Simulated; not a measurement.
## Sc (Fm-3m, 1 atom in the cell): vibrational entropy S against temperature, fitted and tested on a withheld row

This is not the structure that Sc takes at ambient pressure and room temperature (hexagonal, No. 194); it is a model or a phase of other conditions.

System: Sc (Fm-3m, 1 atom in the cell), 1 Sc in the cell. Cell as run: a = 3.217, b = 3.217, c = 3.217 Å, angles 60.0, 60.0, 60.0°, 1 atoms. From the study “Sc (Fm-3m, 1 atom in the cell): from the cell to its phonons”.

Method: DFT PBEsol, scalar-relativistic, plane waves, PAW. Settings shared by all rows: cutoff 420 eV, 16×16×16 k-mesh, 4×4×4 q-mesh, Methfessel-Paxton occupations, smearing width 0.15 eV. These are harmonic frequencies at zero temperature: anharmonic shifts, linewidths and thermal expansion are left out.

Harmonic thermodynamic functions per atom, from the density of states. Interpolated from a 4×4×4 q mesh.

Results; the value marked ? is withheld:

| temperature (K) | vibrational entropy S (J/mol-atom/K) |
| --- | --- |
| 0 | 0.00 |
| 50 | 3.07 |
| 100 | 11.52 |
| 200 | 25.50 |
| 300 | 34.92 |
| 400 | 41.85 |
| 500 | 47.30 |
| 600 | 51.78 |
| 700 | ? |
| 800 | 58.89 |
| 900 | 61.81 |
| 1000 | 64.43 |

Q: Fit the rows given and predict the vibrational entropy S at temperature = 700 K.

**Law.** At high temperature the harmonic entropy is S = 3R [ln(T/θ₀) + 1] + b/T², with kθ₀ the geometric mean of ħω, so S − 3R ln T is a straight line in 1/T² (3R = 24.943 J/(mol K), T in K). Only rows from 300 K up are used. In symbols, S − 3R ln T = c0 + c1 (10⁴/T²), with vibrational entropy S in J/mol-atom/K.

**Fit.** Least squares on 7 rows: the means are 0.0399084 for 10⁴/T² and -107.718 for S − 3R ln T; the sums about the means are Sxx = 0.00797109 and Sxy = 0.0413823. So c1 = Sxy/Sxx = 5.1916 and c0 = -107.718 − c1 × 0.0399084 = -107.926.

| temperature (K) | 10⁴/T² | S − 3R ln T | computed | fit | computed − fit |
| --- | --- | --- | --- | --- | --- |
| 300 | 0.11111 | -107.3517 | 34.92 | 34.923 | -0.003 |
| 400 | 0.0625 | -107.5975 | 41.85 | 41.846 | 0.004 |
| 500 | 0.04 | -107.7135 | 47.30 | 47.295 | 0.005 |
| 600 | 0.027778 | -107.7812 | 51.78 | 51.779 | 0.001 |
| 800 | 0.015625 | -107.8469 | 58.89 | 58.892 | -0.002 |
| 900 | 0.012346 | -107.8649 | 61.81 | 61.813 | -0.003 |
| 1000 | 0.01 | -107.8729 | 64.43 | 64.429 | 0.001 |

The intercept is 3R (1 − ln θ₀), so θ₀ = exp(1 − c0/3R) = 206 K, or 143 cm⁻¹.

**Prediction.** At temperature = 700 K, 10⁴/T² = 0.020408, the fit gives S − 3R ln T = -107.8200, so the law predicts 55.586 J/mol-atom/K. The computed value is 55.59 J/mol-atom/K, within one unit of its last digit of the prediction. The row lies between fitted rows, so this is an interpolation.

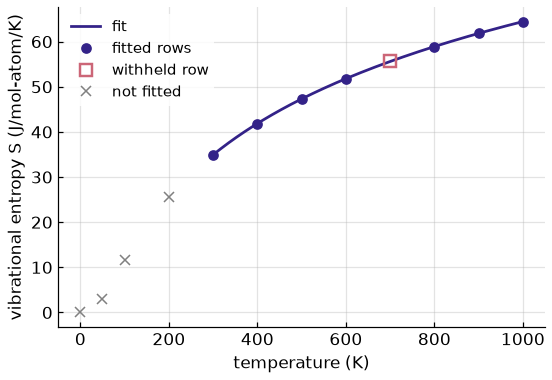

The rows, the fitted law and the withheld row.

Cost of the run (DFPT phonons, PBEsol, Sc, 1 atom, k-mesh 16×16×16, cutoff 420 eV, q-mesh 4×4×4): 79 s of wall time on 4 threads of Arm Neoverse V2, shared host.

[Hosts, paths, dates, database ids (printed as entryN), source tags and the programs' standing remarks are cut or masked in the printed files.]
